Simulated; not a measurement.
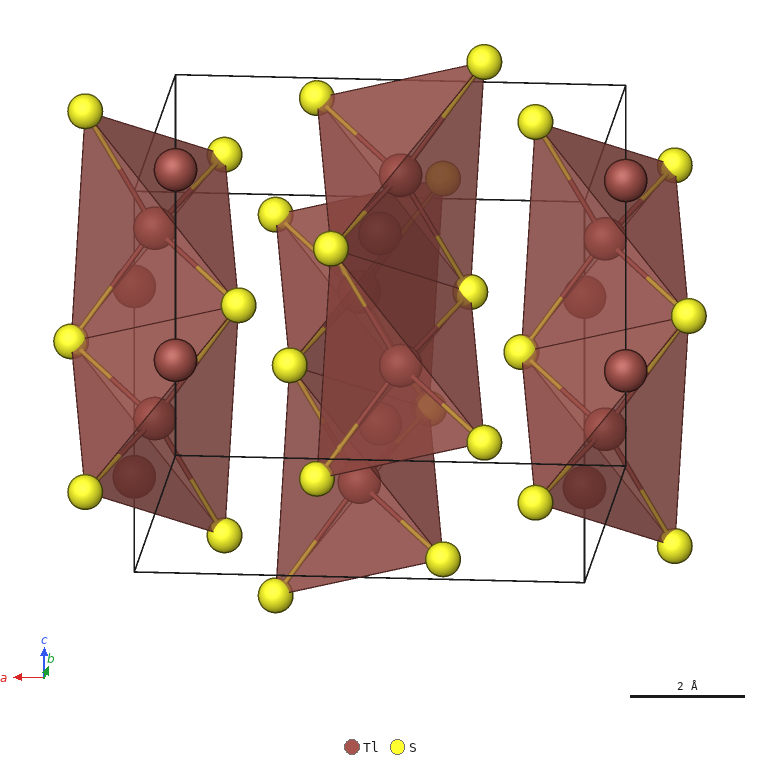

The structure as given in the input (polyhedral view of the cell 2 times as large as that of the calculation, set on its symmetry axes, seen at an oblique angle; polyhedra are completed across the faces of the cell).

## Single-point calculation, with input and output: TlS

System: TlS (I4/mcm, 8 atoms in the cell).
Method: DFT PBE, scalar-relativistic, plane waves, PAW, no spin polarisation.

The structure derives from an entry of the Crystallography Open Database. It belongs to a series of runs on one base structure; here: band edges and mean potential of the bulk.

### What the program printed
```
Engine: dft, aarch64-unknown-linux-gnu
Pseudopotentials: kind: paw
Pseudopotential: Tl, paw, valence charge 13, recommended cutoff 420 eV (normal), Tl.paw
Pseudopotential: S, paw, valence charge 6, recommended cutoff 420 eV (normal), S.paw
Functional definition: PBE
  parameter kappa = 0.804
  parameter beta = 0.06672455060314922
  exchange = pbe_x(kappa = kappa, mu = beta*pi^2/3)
  correlation = pbe_c(beta = beta)
Crystal: 8 atoms, lattice volume = 222.848 Å³
Basis set: ecut = 420 eV, 4351 PW (Γ), exchange–correlation on 90×90×90 points (8 copies of the dense FFT grid, shifted against one another)
Bands: 46, of which v1, the nominal top of the filled ones, is band 38 counted from 1 (37 counted from 0)
Symmetry: 16 space group operations
Space group: I4/mcm (ITA 140), of the structure as read, at distance tolerance 6.1e-5 Å
k-points: 30 of 216
Non-local potential: Tl, projectors of the file, l = 0: 2, l = 1: 2, l = 2: 2, l = 3: 1
Non-local potential: S, projectors of the file, l = 0: 2, l = 1: 2, l = 2: 2
PAW form: soft (Blöchl's): semilocal exchange-correlation on the pseudo side does not see the compensation charge
PAW one-centre angular grid: Tl, 590 points (default); XC on 64 Gauss nodes
PAW one-centre angular grid: S, 110 points (default); XC on 64 Gauss nodes
Initial density: superposition of atomic densities (neutral atoms: chi_scale 0, normalization atom), corrected by the library's trained network
Initial wavefunctions: pseudopotential atomic-orbital guess
Functional: x = pbe(κ = 0.804, μ = 0.2195149727645171), c = pbe(β = 0.06672455060314922)
SCF iter   1: F=—  HF=-49386.527426 eV  |F-HF|=—  |Δ(HF+E_count)|=         —  Δρ=7.15e-4  dr2=6.62e-4  ethr=1.77e-3  ⟨swp⟩=6.6  Hψ=5220  notcnv=0  defer=2
preconditioner: auto → Resta (q_TF=auto, 2.280 Å⁻¹)  ε∞=4.8  [insulator: Δε(μ)=0.771 eV  Ē_g=11.195 eV  σ=0.020 eV  W_gap=1.00  n_scr=46 (ndim 8)  ℏωp=21.7 eV  f_vac=0.000  D(μ)=0.00/eV (n_scr^D=0)  ε∞_Penn≈4.8]
SCF iter   2: F=—  HF=-49386.531728 eV  |F-HF|=—  |Δ(HF+E_count)|=   4.30e-3  Δρ=4.05e-4  dr2=2.28e-4  ethr=8.71e-7  ⟨swp⟩=2.9  Hψ=3116  notcnv=0  defer=58
SCF iter   3: F=—  HF=-49386.532107 eV  |F-HF|=—  |Δ(HF+E_count)|=   3.78e-4  Δρ=1.01e-4  dr2=2.05e-5  ethr=3.00e-7  ⟨swp⟩=2.0  Hψ=2451  notcnv=0  defer=58
SCF iter   4: F=—  HF=-49386.532085 eV  |F-HF|=—  |Δ(HF+E_count)|=   2.13e-5  Δρ=3.78e-5  dr2=3.25e-6  ethr=2.69e-8  ⟨swp⟩=3.0  Hψ=2451  notcnv=0  defer=58
SCF iter   5: F=—  HF=-49386.532089 eV  |F-HF|=—  |Δ(HF+E_count)|=   3.56e-6  Δρ=8.79e-6  dr2=1.93e-7  ethr=4.28e-9  ⟨swp⟩=2.0  Hψ=2435  notcnv=0  defer=58
SCF iter   6: F=-49386.532089 eV  HF=-49386.532089 eV  |F-HF|=1.59e-9  |Δ(HF+E_count)|=   2.08e-7  Δρ=1.84e-6  dr2=1.00e-8  ethr=1.32e-10  ⟨swp⟩=8.4  Hψ=5910  notcnv=0
SCF 1 converged in 6 iterations: F = -49386.532089 eV  dr2 = 1.00e-8
  greatest PAW one-centre occupation: 0.966 electrons in one spin orbital (limit 2), on the Tl atom at site 3 (counted from 0), in its partial waves of l = 2
```

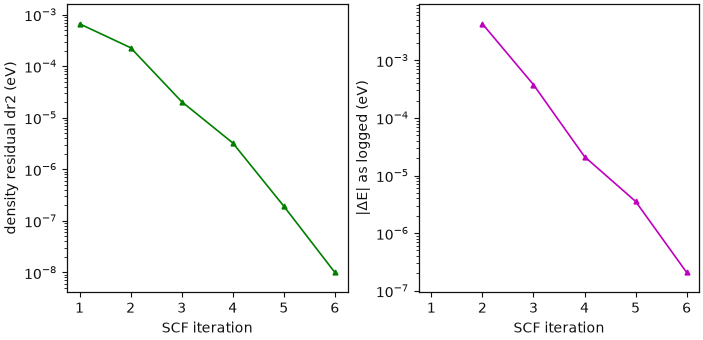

Convergence of the self-consistent field: density residual dr2 and size of the energy change against the SCF iteration. The residual falls at every step.

```
NSCF: frozen V_eff on 30 k-points
NSCF: frozen V_eff on 30 k-points
NSCF: frozen V_eff on 30 k-points
NSCF: frozen V_eff on 2 k-points
NSCF: frozen V_eff on 3 k-points
NSCF: frozen V_eff on 19 k-points
NSCF: frozen V_eff on 3 k-points
NSCF: frozen V_eff on 8 k-points
NSCF: frozen V_eff on 5 k-points
NSCF: frozen V_eff on 5 k-points
NSCF: frozen V_eff on 3 k-points
SCF converged after 6 iterations
Free energy (F): -49386.532089 eV
Harris-Foulkes:  -49386.532089 eV  (|F-HF|=1.59e-9)
Internal energy: -49386.532089 eV  (E = F + TS)
E sigma→0 (E₀):  -49386.532089 eV
Fermi energy:    6.651588 eV
--- Per-component energies (eV) ---
  E_band       = -130.513962
  E_kinetic    = 1758.830189
  E_local      = -4765.797108  (includes V_loc(G=0)·N_el)
  E_nonlocal   = 1386.180897
  E_hartree    = 1761.060389
  E_xc         = -1304.198490
  E_vxc        = -908.912780  (∫ρ·V_xc dr)
  E_paw        = -43065.844891  (= ΣΔE_a)
  E_vpaw       = -1122.937381  (= ΣTr[D̂ρ^β])
  E_aug_tail   = 0.000140  (compensation charges beyond the density's cutoff)
  E_ewald      = -5156.763214
  E_smearing   = -0.000000  (= −TS)
  E_closure    = -0.000000  (closes the sum)
  Σ components = -49386.532089   (vs F -49386.532089, Δ=0.00e0)
--- Forces (eV/Å), atoms counted from 1 ---
  atom   1  Tl    -0.00000000     0.00000000     0.00000000
  atom   2  Tl     0.00000000     0.00000000     0.00000000
  atom   3  Tl     0.00000000     0.00000000     0.00000000
  atom   4  Tl     0.00000000     0.00000000     0.00000000
  atom   5  S     -0.00181350    -0.00181350     0.00000000
  atom   6  S      0.00181350    -0.00181350    -0.00000000
  atom   7  S      0.00181350     0.00181350     0.00000000
  atom   8  S     -0.00181350     0.00181350    -0.00000000
  max |Σ_I F_I| component: 2.43e-17 eV/Å
--- Stress (GPa, compression-positive) ---
        0.017272      -0.000000      -0.000000
       -0.000000       0.017272       0.000000
        0.000000      -0.000000       0.006655
  P = ⅓ Tr σ = 0.0137 GPa (0.137 kbar)
--- Band table (eV; the first three rows and the last of 30) ---
  k-point 0: bands = ["-6.5853", "-6.2474", "-6.2474", "-6.1074", "-4.9483", "-4.8296", "-4.7805", "-4.7799", "-4.7799", "-4.7160", "-4.6031", "-4.5437", "-4.4490", "-4.4490", "-4.3543", "-4.2834", "-4.2830", "-4.2803", "-4.2380", "-4.2380", "-4.1489", "-3.9613", "-3.7232", "-3.7232", "0.4358", "0.5522", "1.7468", "2.5267", "2.5816", "3.1179", "3.1179", "3.3311", "3.3311", "3.7349", "5.0058", "5.3025", "5.3025", "5.3829", "7.6473", "8.1322", "9.2549", "10.4733", "10.4733", "11.2247", "11.2247", "11.3940"]
  k-point 1: bands = ["-6.5504", "-6.2493", "-6.2442", "-6.0992", "-4.9359", "-4.8321", "-4.7801", "-4.7799", "-4.7740", "-4.7128", "-4.6036", "-4.5390", "-4.4579", "-4.4440", "-4.3568", "-4.2982", "-4.2847", "-4.2843", "-4.2387", "-4.2382", "-4.1526", "-3.9760", "-3.7916", "-3.7322", "0.3532", "0.5024", "1.5448", "2.2138", "2.6498", "3.2860", "3.3680", "3.5735", "3.7237", "3.9841", "4.9758", "4.9909", "5.4504", "5.5374", "7.5502", "8.0186", "8.9551", "10.4161", "10.7086", "10.8123", "10.9167", "11.2193"]
  k-point 2: bands = ["-6.4661", "-6.2710", "-6.2377", "-6.0763", "-4.9047", "-4.8371", "-4.7806", "-4.7799", "-4.7602", "-4.7061", "-4.6048", "-4.5291", "-4.4702", "-4.4325", "-4.3702", "-4.3295", "-4.2928", "-4.2882", "-4.2402", "-4.2387", "-4.1601", "-4.0038", "-3.9368", "-3.7509", "0.2115", "0.4937", "1.1374", "1.9047", "2.8560", "3.3526", "3.9487", "4.2115", "4.2431", "4.4832", "4.7789", "4.8957", "5.5081", "5.6063", "7.5385", "7.7284", "8.4239", "9.8565", "10.0044", "10.4547", "11.0578", "11.2154"]
  k-point 29: bands = ["-6.2796", "-6.2796", "-6.2393", "-6.0384", "-4.8619", "-4.8569", "-4.7821", "-4.7821", "-4.7736", "-4.7266", "-4.5954", "-4.5407", "-4.4211", "-4.4211", "-4.3110", "-4.2866", "-4.2644", "-4.2389", "-4.2389", "-4.2300", "-4.2073", "-4.1614", "-4.0609", "-4.0609", "-0.2563", "0.1121", "0.5803", "3.0249", "3.5101", "4.3425", "4.3425", "4.4324", "4.4460", "4.4460", "4.9099", "4.9099", "5.3545", "6.2666", "7.3148", "8.0017", "8.6002", "8.9865", "8.9865", "9.5207", "9.5207", "10.8970"]
```

The run was set up as follows.

### Input file
```yaml
crystal:
  lattice:
    - [-3.9979144332, 3.9979144332, 3.4856329097]
    - [3.9979144332, -3.9979144332, 3.4856329097]
    - [3.9979144332, 3.9979144332, -3.4856329097]
  atoms:
    - { symbol: Tl, position: [0.75, 0.25, 0.5] }
    - { symbol: Tl, position: [0.25, 0.75, 0.5] }
    - { symbol: Tl, position: [0.25, 0.25, 0.0] }
    - { symbol: Tl, position: [0.75, 0.75, 0.0] }
    - { symbol: S, position: [0.6703012339, 0.1703012339, 0.8406024678] }
    - { symbol: S, position: [0.1703012339, 0.3296987661, 0.5] }
    - { symbol: S, position: [0.3296987661, 0.8296987661, 0.1593975322] }
    - { symbol: S, position: [0.8296987661, 0.6703012339, 0.5] }
basis:
  ecutwfc: 420
kpoints:
  mp_grid: { grid: [6, 6, 6] }
  band_path: { path: [VBM, CBM], npoints: 2 }
hamiltonian:
  xc: pbe
scf:
  occupations: { method: gaussian, width: 0.02 }
output:
  forces: true
  stress: true
  eigenvalues: true
```

Launch command:
```bash
dft run input.yaml --threads 4 --pin off --max-ram 10240MiB --backend cpu --events-out ev --progress --plain --runs-dir out
```

### Results in brief

```json
{"quantity": "outcome", "value": "converged"}
{"quantity": "space group (tolerance 0.01 Å)", "value": "I4/mcm (140)"}
{"quantity": "electrons treated", "value": "76"}
{"quantity": "free energy", "value": "−49386.5321 eV"}
{"quantity": "Fermi energy", "value": "6.652 eV"}
{"quantity": "gap on the k-point mesh", "value": "0.77 eV"}
{"quantity": "gap on the band path", "value": "0.69 eV"}
{"quantity": "pressure", "value": "0.01 GPa"}
{"quantity": "largest force (length of the vector)", "value": "0.003 eV/Å"}
{"quantity": "hardware", "value": "4 threads of Arm Neoverse V2, 24 GiB of memory available, shared host"}
{"quantity": "wall time", "value": "10 s (CPU time 39 s)"}
{"quantity": "peak memory", "value": "0.69 GiB"}
```

### Remarks

Spin–orbit coupling is left out, which matters for Tl.
